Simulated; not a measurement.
**TlI: elastic-constant calculation**

System: TlI (Pm-3m, 2 atoms in the cell).
Method: DFT, r2SCAN, PAW with the program's default frozen-core files, scalar-relativistic; elastic constants from stresses of strained cells, no spin polarisation.

The structure derives from an entry of the Crystallography Open Database. It belongs to a series of runs on one base structure; here: ions clamped, PAW files. Figures and captions count atoms from 1; the log counts them from 0 in places.

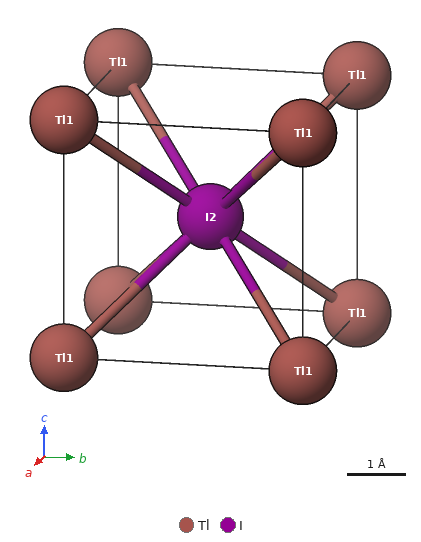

The structure (ball-and-stick view of the cell of the calculation, seen slightly off an axis; atoms are numbered from 1 in the order of the input). An atom can appear more than once, as a periodic image. Near neighbours in the periodic cell (some may lie outside the picture): Tl has 8 I at 3.67 Å; I has 8 Tl at 3.67 Å.

The input
```yaml
crystal:
  lattice:
    - [4.24328829733, 0.0, 0.0]
    - [0.0, 4.24328829733, 0.0]
    - [0.0, 0.0, 4.24328829733]
  atoms:
    - { symbol: Tl, position: [0.0, 0.0, 0.0] }
    - { symbol: I, position: [0.5, 0.5, 0.5] }
kpoints:
  mp_grid: { grid: [6, 6, 6] }
scf:
  occupations: { method: fixed }
hamiltonian:
  xc: r2scan
  pseudopotentials: { kind: paw }
elastic:
  mode: clamped_ion
  stencil: two_point
  amplitude: 0.008
```

Machine: 1 thread of Arm Neoverse V2, 24 GiB of memory available, shared host.

Launched with:
```bash
dft run input.yaml --threads 1 --pin off --max-ram 2560MiB --backend cpu --events-out ev --progress --plain --runs-dir out
```

Output
```
Engine: dft, aarch64-unknown-linux-gnu
Pseudopotentials: kind: paw
Pseudopotential: Tl, paw, valence charge 13, recommended cutoff 500 eV (meta_gga), Tl.paw
Pseudopotential: I, paw, valence charge 17, recommended cutoff 500 eV (meta_gga), I.paw
Functional definition: r2SCAN
  parameter k0 = 0.174
  parameter k1 = 0.065
  parameter a1 = 4.9479
  exchange = r2scan_x(k0 = k0, k1 = k1, a1 = a1)
  correlation = r2scan_c
Crystal: 2 atoms, lattice volume = 76.403 Å³
Basis set: ecut = 500 eV, 1935 PW (Γ), exchange–correlation on 128×128×128 points (64 copies of the dense FFT grid, shifted against one another)
Bands: 19, of which v1, the nominal top of the filled ones, is band 15 counted from 1 (14 counted from 0)
Symmetry: 48 space group operations
Space group: Pm-3m (ITA 221), of the structure as read, at distance tolerance 4.2e-5 Å
k-points: 20 of 216
Non-local potential: Tl, projectors of the file, l = 0: 2, l = 1: 2, l = 2: 2, l = 3: 1
Non-local potential: I, projectors of the file, l = 0: 2, l = 1: 2, l = 2: 2, l = 3: 2
PAW form: soft (Blöchl's): semilocal exchange-correlation on the pseudo side does not see the compensation charge
PAW frozen core: Tl, regenerated for the run's functional (the file was generated under x = pbe(κ = 0.804, μ = 0.2195149727645171), c = pbe(β = 0.06672455060314922))
PAW frozen core: I, regenerated for the run's functional (the file was generated under x = pbe(κ = 0.804, μ = 0.2195149727645171), c = pbe(β = 0.06672455060314922))
PAW one-centre angular grid: Tl, 590 points (default); XC on 160 Gauss nodes
PAW one-centre angular grid: I, 590 points (default); XC on 160 Gauss nodes
Initial density: superposition of atomic densities (neutral atoms: chi_scale 0, normalization atom), corrected by the library's trained network
Initial wavefunctions: pseudopotential atomic-orbital guess
Functional: x = r2scan, c = r2scan; τ floored in thin density (d = 2e-4 eV/Å³)
SCF iter   1: F=—  HF=-18988.087355 eV  |F-HF|=—  |Δ(HF+E_count)|=         —  Δρ=5.54e-3  dr2=2.04e-2  dr2_τ=2.88e-3  ethr=1.77e-3  ⟨swp⟩=4.9  Hψ=1662  notcnv=0  defer=34
preconditioner: auto → Resta (q_TF=auto, 2.335 Å⁻¹)  ε∞=3.2  [insulator: Δε(μ)=2.069 eV  Ē_g=12.947 eV  n_scr=18 (ndim 8)  ℏωp=19.0 eV  f_vac=0.000  ε∞_Penn≈3.2]
SCF iter   2: F=—  HF=-18988.080102 eV  |F-HF|=—  |Δ(HF+E_count)|=   7.25e-3  Δρ=1.89e-3  dr2=2.66e-3  dr2_τ=3.69e-4  ethr=6.80e-5  ⟨swp⟩=2.5  Hψ=781  notcnv=0  defer=36
SCF iter   3: F=—  HF=-18988.079708 eV  |F-HF|=—  |Δ(HF+E_count)|=   3.94e-4  Δρ=4.34e-4  dr2=2.06e-4  dr2_τ=5.42e-6  ethr=8.87e-6  ⟨swp⟩=2.0  Hψ=606  notcnv=0  defer=35
SCF iter   4: F=—  HF=-18988.079804 eV  |F-HF|=—  |Δ(HF+E_count)|=   9.61e-5  Δρ=1.03e-4  dr2=7.89e-6  dr2_τ=2.54e-7  ethr=6.88e-7  ⟨swp⟩=2.0  Hψ=625  notcnv=0  defer=35
SCF iter   5: F=—  HF=-18988.079813 eV  |F-HF|=—  |Δ(HF+E_count)|=   8.84e-6  Δρ=2.75e-5  dr2=6.18e-7  dr2_τ=1.75e-8  ethr=2.63e-8  ⟨swp⟩=2.0  Hψ=680  notcnv=0  defer=35
SCF iter   6: F=—  HF=-18988.079816 eV  |F-HF|=—  |Δ(HF+E_count)|=   2.61e-6  Δρ=6.86e-6  dr2=3.02e-8  dr2_τ=1.32e-9  ethr=2.06e-9  ⟨swp⟩=2.0  Hψ=580  notcnv=0  defer=30
SCF iter   7: F=—  HF=-18988.079816 eV  |F-HF|=—  |Δ(HF+E_count)|=   4.38e-8  Δρ=1.09e-6  dr2=7.76e-10  dr2_τ=5.03e-11  ethr=1.01e-10  ⟨swp⟩=2.0  Hψ=680  notcnv=0  defer=30
SCF iter   8: F=—  HF=-18988.079816 eV  |F-HF|=—  |Δ(HF+E_count)|=  9.35e-10  Δρ=1.37e-7  dr2=1.36e-11  dr2_τ=4.69e-13  ethr=2.59e-12  ⟨swp⟩=2.0  Hψ=580  notcnv=0  defer=30
SCF iter   9: F=—  HF=-18988.079816 eV  |F-HF|=—  |Δ(HF+E_count)|=  1.09e-11  Δρ=2.47e-8  dr2=3.88e-13  dr2_τ=1.47e-14  ethr=4.53e-14 (applied; sched 1.00e-12)  ⟨swp⟩=2.0  Hψ=580  notcnv=0  defer=30
SCF iter  10: F=-18988.079816 eV  HF=-18988.079816 eV  |F-HF|=3.64e-12  |Δ(HF+E_count)|=  7.28e-12  Δρ=2.60e-9  dr2=5.17e-15  dr2_τ=9.56e-17  ethr=1.00e-12  ⟨swp⟩=8.0  Hψ=2063  notcnv=0
SCF 1 converged in 10 iterations: F = -18988.079816 eV  dr2 = 5.17e-15
  greatest PAW one-centre occupation: 0.999 electrons in one spin orbital (limit 2), on the I atom at site 1 (counted from 0), in its partial waves of l = 2
Initial density: handed on by an earlier stage of this run
Initial wavefunctions: those handed on with the density
iter 1 solved again at ethr=1.00e-12 eV; its pass at ethr=3.10e-3 eV (dr2=6.66e-14 eV) is discarded
SCF iter   1: F=—  HF=-18988.079816 eV  |F-HF|=—  |Δ(HF+E_count)|=         —  Δρ=2.53e-9  dr2=4.87e-15  dr2_τ=9.35e-17  ethr=1.00e-12  ⟨swp⟩=2.0  Hψ=1733  notcnv=0
preconditioner: auto → Resta (q_TF=auto, 2.335 Å⁻¹)  ε∞=3.2  [insulator: Δε(μ)=2.070 eV  Ē_g=12.852 eV  n_scr=18 (ndim 8)  ℏωp=19.0 eV  f_vac=0.000  ε∞_Penn≈3.2]
SCF iter   2: F=-18988.079816 eV  HF=-18988.079816 eV  |F-HF|=1.09e-11  |Δ(HF+E_count)|=  7.28e-12  Δρ=1.52e-9  dr2=1.72e-15  dr2_τ=3.13e-17  ethr=1.00e-12  ⟨swp⟩=5.0  Hψ=1449  notcnv=0
SCF 2 converged in 2 iterations: F = -18988.079816 eV  dr2 = 1.72e-15
Crystal: 2 atoms, lattice volume = 75.791 Å³
Symmetry: 16 space group operations
k-points: 40 of 216
iter 1 solved again at ethr=8.42e-7 eV; its pass at ethr=3.10e-3 eV (dr2=2.53e-4 eV) is discarded
SCF iter   1: F=—  HF=-18988.076616 eV  |F-HF|=—  |Δ(HF+E_count)|=         —  Δρ=3.33e-4  dr2=2.50e-4  dr2_τ=1.01e-3  ethr=8.42e-7  ⟨swp⟩=2.2  Hψ=4317  notcnv=0  defer=76
preconditioner: auto → Resta (q_TF=auto, 2.338 Å⁻¹)  ε∞=3.2  [insulator: Δε(μ)=1.996 eV  Ē_g=12.878 eV  n_scr=18 (ndim 8)  ℏωp=19.1 eV  f_vac=0.000  ε∞_Penn≈3.2]
SCF iter   2: F=—  HF=-18988.079138 eV  |F-HF|=—  |Δ(HF+E_count)|=   2.52e-3  Δρ=1.25e-4  dr2=3.15e-5  dr2_τ=3.29e-7  ethr=8.33e-7  ⟨swp⟩=2.6  Hψ=1271  notcnv=0  defer=76
SCF iter   3: F=—  HF=-18988.079130 eV  |F-HF|=—  |Δ(HF+E_count)|=   8.07e-6  Δρ=4.71e-5  dr2=2.47e-6  dr2_τ=6.86e-8  ethr=1.05e-7  ⟨swp⟩=2.7  Hψ=1133  notcnv=0  defer=68
SCF iter   4: F=—  HF=-18988.079127 eV  |F-HF|=—  |Δ(HF+E_count)|=   3.59e-6  Δρ=1.64e-5  dr2=2.79e-7  dr2_τ=1.90e-8  ethr=8.23e-9  ⟨swp⟩=2.8  Hψ=1152  notcnv=0  defer=47
SCF iter   5: F=—  HF=-18988.079127 eV  |F-HF|=—  |Δ(HF+E_count)|=   1.09e-7  Δρ=4.02e-6  dr2=1.55e-8  dr2_τ=1.64e-9  ethr=9.31e-10  ⟨swp⟩=2.0  Hψ=1097  notcnv=0  defer=47
SCF iter   6: F=—  HF=-18988.079127 eV  |F-HF|=—  |Δ(HF+E_count)|=   5.51e-9  Δρ=8.34e-7  dr2=3.29e-10  dr2_τ=1.91e-11  ethr=5.17e-11  ⟨swp⟩=2.0  Hψ=1159  notcnv=0  defer=47
SCF iter   7: F=—  HF=-18988.079127 eV  |F-HF|=—  |Δ(HF+E_count)|=  6.15e-10  Δρ=2.00e-7  dr2=2.42e-11  dr2_τ=1.02e-12  ethr=1.10e-12  ⟨swp⟩=2.0  Hψ=1160  notcnv=0  defer=47
SCF iter   8: F=—  HF=-18988.079127 eV  |F-HF|=—  |Δ(HF+E_count)|=  1.09e-11  Δρ=4.52e-8  dr2=1.61e-12  dr2_τ=4.94e-14  ethr=8.05e-14 (applied; sched 1.00e-12)  ⟨swp⟩=2.0  Hψ=1155  notcnv=0  defer=47
SCF iter   9: F=—  HF=-18988.079127 eV  |F-HF|=—  |Δ(HF+E_count)|=    0.00e0  Δρ=1.10e-8  dr2=1.01e-13  dr2_τ=5.24e-15  ethr=5.36e-15 (applied; sched 1.00e-12)  ⟨swp⟩=2.2  Hψ=1088  notcnv=0  defer=47
SCF iter  10: F=-18988.079127 eV  HF=-18988.079127 eV  |F-HF|=3.64e-12  |Δ(HF+E_count)|=    0.00e0  Δρ=2.43e-9  dr2=4.59e-15  dr2_τ=2.61e-16  ethr=1.00e-12  ⟨swp⟩=4.2  Hψ=2526  notcnv=0
SCF 3 converged in 10 iterations: F = -18988.079127 eV  dr2 = 4.59e-15
Crystal: 2 atoms, lattice volume = 77.014 Å³
iter 1 solved again at ethr=6.93e-10 eV; its pass at ethr=3.10e-3 eV (dr2=2.08e-7 eV) is discarded
SCF iter   1: F=—  HF=-18988.079231 eV  |F-HF|=—  |Δ(HF+E_count)|=         —  Δρ=9.41e-5  dr2=1.99e-7  dr2_τ=3.59e-7  ethr=6.93e-10  ⟨swp⟩=3.0  Hψ=3962  notcnv=0  defer=55
preconditioner: auto → Resta (q_TF=auto, 2.332 Å⁻¹)  ε∞=3.2  [insulator: Δε(μ)=2.082 eV  Ē_g=12.834 eV  n_scr=18 (ndim 8)  ℏωp=18.9 eV  f_vac=0.000  ε∞_Penn≈3.2]
SCF iter   2: F=—  HF=-18988.079340 eV  |F-HF|=—  |Δ(HF+E_count)|=   1.09e-4  Δρ=4.73e-5  dr2=3.92e-8  dr2_τ=5.62e-7  ethr=6.62e-10  ⟨swp⟩=2.1  Hψ=1163  notcnv=0  defer=55
SCF iter   3: F=—  HF=-18988.079362 eV  |F-HF|=—  |Δ(HF+E_count)|=   2.24e-5  Δρ=7.29e-6  dr2=3.67e-9  dr2_τ=1.32e-8  ethr=1.31e-10  ⟨swp⟩=2.0  Hψ=1160  notcnv=0  defer=56
SCF iter   4: F=—  HF=-18988.079363 eV  |F-HF|=—  |Δ(HF+E_count)|=   5.33e-7  Δρ=1.03e-6  dr2=8.98e-10  dr2_τ=1.27e-10  ethr=1.22e-11  ⟨swp⟩=2.0  Hψ=1160  notcnv=0  defer=56
SCF iter   5: F=—  HF=-18988.079363 eV  |F-HF|=—  |Δ(HF+E_count)|=   3.29e-9  Δρ=2.85e-7  dr2=3.90e-11  dr2_τ=1.71e-11  ethr=2.99e-12  ⟨swp⟩=2.0  Hψ=1081  notcnv=0  defer=56
SCF iter   6: F=—  HF=-18988.079363 eV  |F-HF|=—  |Δ(HF+E_count)|=  5.57e-10  Δρ=2.80e-8  dr2=4.41e-13  dr2_τ=3.77e-14  ethr=1.30e-13 (applied; sched 1.00e-12)  ⟨swp⟩=2.0  Hψ=1153  notcnv=0  defer=56
SCF iter   7: F=-18988.079363 eV  HF=-18988.079363 eV  |F-HF|=0.00e0  |Δ(HF+E_count)|=  7.28e-12  Δρ=3.97e-9  dr2=1.31e-14  dr2_τ=4.41e-16  ethr=1.00e-12  ⟨swp⟩=5.0  Hψ=2643  notcnv=0
SCF 4 converged in 7 iterations: F = -18988.079363 eV  dr2 = 1.31e-14
Crystal: 2 atoms, lattice volume = 76.401 Å³
Symmetry: 8 space group operations
k-points: 52 of 216
iter 1 solved again at ethr=1.76e-7 eV; its pass at ethr=3.10e-3 eV (dr2=5.28e-5 eV) is discarded
SCF iter   1: F=—  HF=-18988.078904 eV  |F-HF|=—  |Δ(HF+E_count)|=         —  Δρ=1.83e-4  dr2=2.50e-5  dr2_τ=3.37e-4  ethr=1.76e-7  ⟨swp⟩=3.0  Hψ=5545  notcnv=0  defer=100
preconditioner: auto → Resta (q_TF=auto, 2.335 Å⁻¹)  ε∞=3.2  [insulator: Δε(μ)=2.053 eV  Ē_g=12.852 eV  n_scr=18 (ndim 8)  ℏωp=19.0 eV  f_vac=0.000  ε∞_Penn≈3.2]
SCF iter   2: F=—  HF=-18988.079710 eV  |F-HF|=—  |Δ(HF+E_count)|=   8.06e-4  Δρ=8.71e-5  dr2=4.50e-6  dr2_τ=9.40e-8  ethr=8.35e-8  ⟨swp⟩=2.4  Hψ=1634  notcnv=0  defer=101
SCF iter   3: F=—  HF=-18988.079718 eV  |F-HF|=—  |Δ(HF+E_count)|=   7.80e-6  Δρ=2.66e-5  dr2=5.77e-7  dr2_τ=1.26e-8  ethr=1.50e-8  ⟨swp⟩=2.1  Hψ=1432  notcnv=0  defer=96
SCF iter   4: F=—  HF=-18988.079712 eV  |F-HF|=—  |Δ(HF+E_count)|=   5.61e-6  Δρ=1.01e-5  dr2=5.40e-8  dr2_τ=2.24e-9  ethr=1.92e-9  ⟨swp⟩=2.0  Hψ=1493  notcnv=0  defer=78
SCF iter   5: F=—  HF=-18988.079712 eV  |F-HF|=—  |Δ(HF+E_count)|=   8.11e-8  Δρ=2.09e-6  dr2=2.83e-9  dr2_τ=1.29e-10  ethr=1.80e-10  ⟨swp⟩=2.0  Hψ=1508  notcnv=0  defer=78
SCF iter   6: F=—  HF=-18988.079712 eV  |F-HF|=—  |Δ(HF+E_count)|=   1.84e-9  Δρ=1.04e-6  dr2=7.00e-10  dr2_τ=2.85e-11  ethr=9.43e-12  ⟨swp⟩=2.3  Hψ=1189  notcnv=0  defer=78
SCF iter   7: F=—  HF=-18988.079712 eV  |F-HF|=—  |Δ(HF+E_count)|=  5.57e-10  Δρ=4.82e-7  dr2=1.38e-10  dr2_τ=7.11e-12  ethr=2.33e-12  ⟨swp⟩=2.2  Hψ=1258  notcnv=0  defer=78
SCF iter   8: F=—  HF=-18988.079712 eV  |F-HF|=—  |Δ(HF+E_count)|=  1.42e-10  Δρ=1.53e-7  dr2=1.28e-11  dr2_τ=6.24e-13  ethr=4.61e-13 (applied; sched 1.00e-12)  ⟨swp⟩=2.0  Hψ=1326  notcnv=0  defer=78
SCF iter   9: F=—  HF=-18988.079712 eV  |F-HF|=—  |Δ(HF+E_count)|=  2.55e-11  Δρ=2.78e-8  dr2=4.15e-13  dr2_τ=2.11e-14  ethr=4.28e-14 (applied; sched 1.00e-12)  ⟨swp⟩=2.1  Hψ=1367  notcnv=0  defer=78
SCF iter  10: F=-18988.079712 eV  HF=-18988.079712 eV  |F-HF|=7.28e-12  |Δ(HF+E_count)|=  1.82e-11  Δρ=1.24e-9  dr2=1.55e-15  dr2_τ=1.31e-16  ethr=1.00e-12  ⟨swp⟩=5.0  Hψ=3572  notcnv=0
SCF 5 converged in 10 iterations: F = -18988.079712 eV  dr2 = 1.55e-15
iter 1 solved again at ethr=1.12e-10 eV; its pass at ethr=3.10e-3 eV (dr2=3.35e-8 eV) is discarded
SCF iter   1: F=—  HF=-18988.079701 eV  |F-HF|=—  |Δ(HF+E_count)|=         —  Δρ=3.12e-5  dr2=3.11e-8  dr2_τ=3.40e-8  ethr=1.12e-10  ⟨swp⟩=3.1  Hψ=5200  notcnv=0  defer=85
preconditioner: auto → Resta (q_TF=auto, 2.335 Å⁻¹)  ε∞=3.2  [insulator: Δε(μ)=2.047 eV  Ē_g=12.852 eV  n_scr=18 (ndim 8)  ℏωp=19.0 eV  f_vac=0.000  ε∞_Penn≈3.2]
SCF iter   2: F=—  HF=-18988.079710 eV  |F-HF|=—  |Δ(HF+E_count)|=   9.13e-6  Δρ=1.57e-5  dr2=6.18e-9  dr2_τ=5.79e-8  ethr=1.04e-10  ⟨swp⟩=2.0  Hψ=1508  notcnv=0  defer=85
SCF iter   3: F=—  HF=-18988.079712 eV  |F-HF|=—  |Δ(HF+E_count)|=   1.78e-6  Δρ=2.29e-6  dr2=6.12e-10  dr2_τ=1.14e-9  ethr=2.06e-11  ⟨swp⟩=2.0  Hψ=1508  notcnv=0  defer=85
SCF iter   4: F=—  HF=-18988.079712 eV  |F-HF|=—  |Δ(HF+E_count)|=   3.58e-8  Δρ=4.54e-7  dr2=7.02e-11  dr2_τ=3.56e-11  ethr=2.04e-12  ⟨swp⟩=2.0  Hψ=1508  notcnv=0  defer=85
SCF iter   5: F=—  HF=-18988.079712 eV  |F-HF|=—  |Δ(HF+E_count)|=  8.84e-10  Δρ=8.51e-8  dr2=1.74e-12  dr2_τ=1.59e-12  ethr=2.34e-13 (applied; sched 1.00e-12)  ⟨swp⟩=2.0  Hψ=1503  notcnv=0  defer=85
SCF iter   6: F=—  HF=-18988.079712 eV  |F-HF|=—  |Δ(HF+E_count)|=  4.73e-11  Δρ=1.52e-8  dr2=1.57e-13  dr2_τ=1.27e-14  ethr=5.81e-15 (applied; sched 1.00e-12)  ⟨swp⟩=2.0  Hψ=1508  notcnv=0  defer=85
SCF iter   7: F=-18988.079712 eV  HF=-18988.079712 eV  |F-HF|=3.64e-12  |Δ(HF+E_count)|=  1.09e-11  Δρ=3.53e-9  dr2=1.38e-14  dr2_τ=5.86e-16  ethr=1.00e-12  ⟨swp⟩=4.0  Hψ=3055  notcnv=0
SCF 6 converged in 7 iterations: F = -18988.079712 eV  dr2 = 1.38e-14
SCF converged after 2 iterations
Free energy (F): -18988.079816 eV
Harris-Foulkes:  -18988.079816 eV  (|F-HF|=1.09e-11)
Internal energy: -18988.079816 eV  (E = F + TS)
E sigma→0 (E₀):  -18988.079816 eV
Fermi energy:    5.536712 eV
--- Per-component energies (eV) ---
  E_band       = -424.153188
  E_kinetic    = 520.507115
  E_local      = -2933.079354  (includes V_loc(G=0)·N_el)
  E_nonlocal   = 227.465960
  E_hartree    = 1370.281817
  E_xc         = -340.026633
  E_vxc        = -296.664842  (∫ρ·V_xc dr)
  E_paw        = -15028.013233  (= ΣΔE_a)
  E_vpaw       = -703.202877  (= ΣTr[D̂ρ^β])
  E_aug_tail   = -0.000004  (compensation charges beyond the density's cutoff)
  E_vtau       = 20.257179  (kinetic-family band-sum trace: ∫τ·v_τ [+ j·A + Jᵃ·Aᵃ] dr)
  E_ewald      = -2806.328297
  E_core_change = 1.112814  (= ΣΔE_core)
  E_smearing   = -0.000000  (= −TS)
  E_closure    = 0.000000  (closes the sum)
  Σ components = -18988.079816   (vs F -18988.079816, Δ=0.00e0)
--- Forces (eV/Å), atoms counted from 1 ---
  atom   1  Tl    -0.00000000     0.00000000    -0.00000000
  atom   2  I      0.00000000    -0.00000000    -0.00000000
  max |Σ_I F_I| component: 4.16e-29 eV/Å
--- Stress (GPa, compression-positive) ---
        0.028552      -0.000000      -0.000000
        0.000000       0.028552       0.000000
        0.000000       0.000000       0.028552
  P = ⅓ Tr σ = 0.0286 GPa (0.286 kbar)
--- Band table (eV; the first three rows and the last of 20) ---
  k-point 0: bands = ["-38.9287", "-38.9287", "-38.9287", "-38.9278", "-38.9278", "-6.4277", "-5.1397", "-5.1397", "-5.0381", "-5.0381", "-5.0381", "1.1372", "4.6097", "4.6097", "4.6097", "11.8766", "11.8766", "12.3665", "12.3665"]
  k-point 1: bands = ["-38.9288", "-38.9288", "-38.9287", "-38.9278", "-38.9276", "-6.3498", "-5.1385", "-5.1205", "-5.0467", "-5.0467", "-5.0374", "0.8609", "4.6893", "4.7346", "4.7346", "10.6748", "11.9236", "11.9236", "12.0433"]
  k-point 2: bands = ["-38.9288", "-38.9288", "-38.9287", "-38.9278", "-38.9273", "-6.1811", "-5.1359", "-5.0827", "-5.0636", "-5.0636", "-5.0360", "0.3087", "5.0137", "5.0137", "5.0681", "8.8389", "11.0814", "11.0814", "12.4942"]
  k-point 19: bands = ["-38.9290", "-38.9290", "-38.9290", "-38.9268", "-38.9268", "-5.6603", "-5.1118", "-5.1118", "-5.1118", "-5.0102", "-5.0102", "2.0965", "3.8181", "3.8181", "3.8181", "7.6064", "7.6064", "7.6064", "18.9963"]
--- Elastic constants: 2 strain directions × 2 members + reference (group order 48) ---
  dense FFT box of the reference and of every strained cell: 32×32×32
  strains applied: 11, 23; error gains: componentwise 1.00 (the most a stress slope's error grows in a printed constant), spectral 1.73 (1 for all six strains in a standard setting)
  C = ∂σ_k/∂η_j (tension-positive GPa; Voigt order 11 22 33 23 13 12):
        37.132     11.707     11.707     -0.000     -0.000     -0.000
        11.707     37.132     11.707     -0.000     -0.000     -0.000
        11.707     11.707     37.132     -0.000     -0.000     -0.000
        -0.000      0.000      0.000      6.608      0.000     -0.000
        -0.000     -0.000      0.000      0.000      6.608     -0.000
         0.000     -0.000     -0.000      0.000      0.000      6.608
  reference stress σ⁰ (GPa):     -0.029     -0.029     -0.029     -0.000      0.000      0.000
  C* (energy form; C + prestress term) asymmetry max|C*_kj − C*_jk| = 3.553e-15 GPa — a small one proves nothing (zero by symmetry where the batch's group is 432, −43m or m−3m); a large one is finite-difference/SCF noise where every solve meets its electron count
  moduli (Voigt/Reuss/Hill, GPa): K = 20.18/20.18/20.18   G = 9.05/8.18/8.61   E = 22.62   ν = 0.313
  mechanically stable: yes (min eigenvalue of sym C = 6.61 GPa)
  strain η (Voigt 11):  stress-route row diagonal C_11 = 37.13 GPa, energy-path curvature d²(F+E_count+ΔE)/dδ²/Ω₀ = 37.13 GPa
         δ    σ_11 (GPa)             F (eV)   n_scf  n_hpsi   n_pw
    -8.000e-3      -0.3325      -18988.0791266      10   16720   1956
     8.000e-3       0.2616      -18988.0793627       7   12982   1980
  strain η (Voigt 23):  stress-route row diagonal C_44 = 6.61 GPa, energy-path curvature d²(F+E_count+ΔE)/dδ²/Ω₀ = 6.62 GPa
         δ    σ_23 (GPa)             F (eV)   n_scf  n_hpsi   n_pw
    -8.000e-3      -0.0529      -18988.0797121      10   21180   1956
     8.000e-3       0.0529      -18988.0797121       7   16648   1956
```

Results in brief

| quantity | value |
| --- | --- |
| outcome | converged |
| space group (tolerance 0.01 Å) | Pm-3m (221) |
| electrons treated | 30 |
| free energy | −18988.0798 eV |
| Fermi energy | 5.537 eV |
| gap on the k-point mesh | 2.07 eV |
| pressure | 0.03 GPa |
| largest force (length of the vector) | under 0.001 eV/Å |
| wall time | 38 s |
| peak memory | 0.54 GiB |

Spin–orbit coupling is left out, which matters for Tl.
